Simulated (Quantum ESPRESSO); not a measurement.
# CdAs₂ seen along its three axes

CdAs₂ (space group I4₁22, No. 98); a = 7.960 Å and c = 4.679 Å. The picture shows the structure after relaxing cell and atoms with PBEsol in Quantum ESPRESSO.

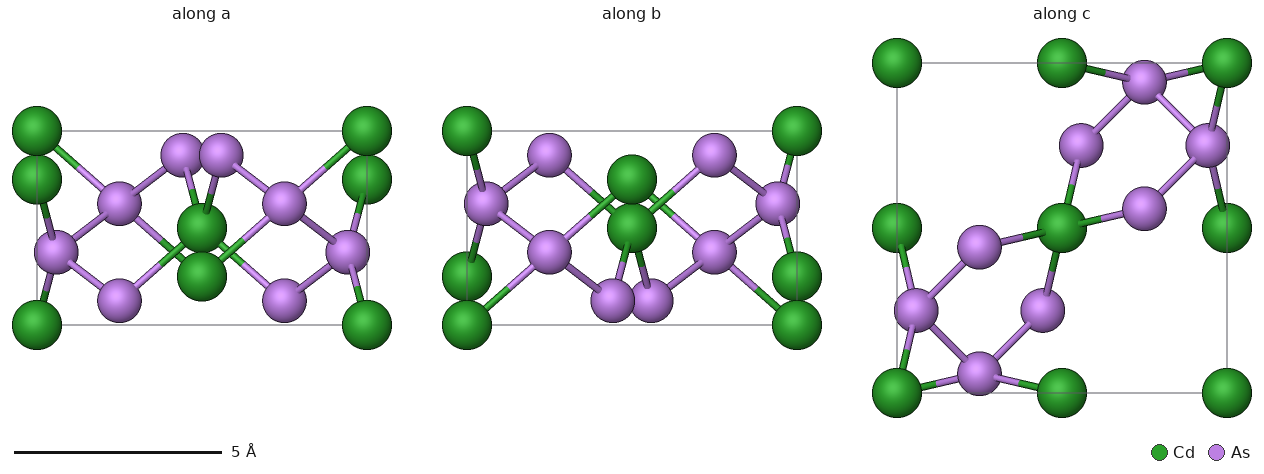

Down c the outline of the cell is a square, 7.96 Å on a side. The other two views show the cell's height c = 4.68 Å.

Run time: 5 min on 4 MPI ranks of Intel Xeon Platinum 8488C (Sapphire Rapids), shared host (Quantum ESPRESSO's pw.x, cell relaxation, PBEsol, CdAs2, 6 atoms, k-mesh 6×6×6, cutoff 612.3 eV).

[This study's Quantum ESPRESSO runs used version 7.5.]
